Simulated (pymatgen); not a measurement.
# CaNi₂: X-ray and neutron lines compared

CaNi₂ in the cubic space group Fd3̄m; a = 7.125 Å (computed by DFT). Both patterns were computed from this one structure by kinematic theory, for Co Kα radiation (1.7903 Å) and neutrons of 1.1545 Å (nuclear scattering alone). The axis Q = 4π sin θ/λ doesn’t depend on the wavelength, so lines of the same planes stand at the same place.

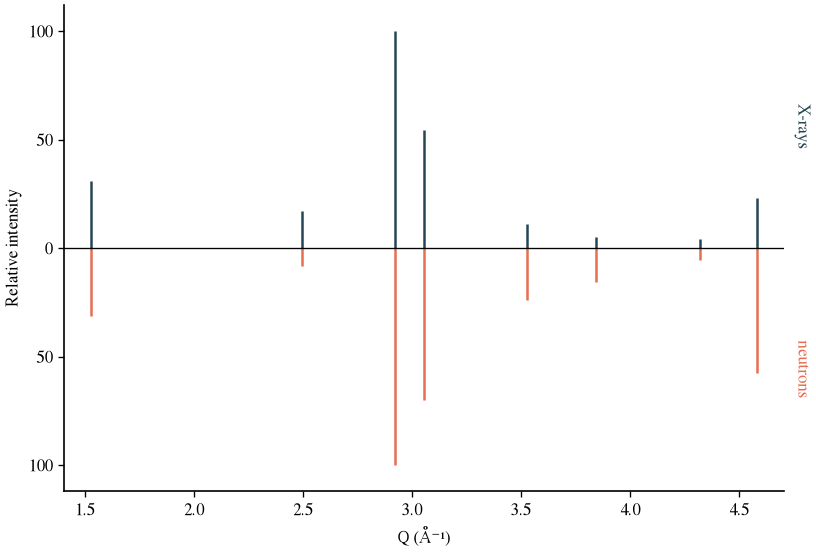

(311), at d = 2.148 Å, is the strongest line with both in the range shown. (511) goes from 23 % with X-rays to 58 % with neutrons. X-rays scatter from electrons, so Ni with 28 of them outweighs Ca with 20, and the atoms' scattering falls off towards high Q. Neutrons scatter from nuclei, without such a fall-off, and with scattering lengths that have nothing to do with the number of electrons: 10.3 fm for Ni and 4.7 fm for Ca. The X-ray pattern was computed with a B factor of 1.4 Å², the neutron pattern with the atoms at rest. Both patterns are scaled to their strongest line in the range shown; lines under about 0.5 % are missing.

Run times and hardware (pymatgen, CaNi2), all on 1 thread of Arm Neoverse V2, shared host:

| run | wall time |
| --- | --- |
| X-ray powder pattern | 1.4 s |
| neutron powder pattern | 1.5 s |
